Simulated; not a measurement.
# Ti⁴⁺ in [Ar]: an all-electron calculation

Wanted: eigenvalues, radial structure and energy terms of the titanium ion Ti4+.

Program: a radial shooting solver on a logarithmic mesh, Libxc functionals. Level of theory: scalar-relativistic Kohn-Sham, LDA (Slater exchange, Perdew-Wang correlation), spin-polarised, spherical densities, finite nucleus. These are calculated values, not measurements, unless marked.

## 1. Starting point

```
element            : titanium (Z = 22)
charge             : +4
electrons          : 18
configuration      : [Ar]
nuclear rms radius : 3.5921 fm
```

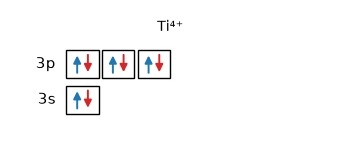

Outer shells as boxes.

## 2. The calculation

Input:

```text
Z 22
configuration [Ar]
relativity scalar-relativistic
functional lda,pw
spin polarised
nucleus finite rms 3.5921 fm
c 137.035999084
```

Q: Predict the outcome of this run.

The runs gave:

| quantity | value |
| --- | --- |
| total energy | -848.33977 hartree |
| exchange-correlation share of it | 4.54 % |
| −T/E | 1.0080 |
| highest occupied level | 3p, -89.419 eV |
| most extended occupied level | 3p up, <r> = 1.03 bohr |
| radius at density 0.001 e/bohr³ | 2.52 bohr |
| maxima of the radial density | 3 |
| ionisation energy, NIST | 99.30 (exp.) eV |

3 principal shells are occupied and 3 maxima appear in the radial density. Relativity lifts −T/E to 1.008. Minus the highest eigenvalue, 89.419 eV, is 90 % of the tabulated ionisation energy (99.30 eV). 

**Sources of the measured values.**

From NIST: ionisation energy of Ti⁴⁺ 99.299 ± 0.012 eV.

The run behind this took 0.13 s of wall time on one thread (processor not recorded).
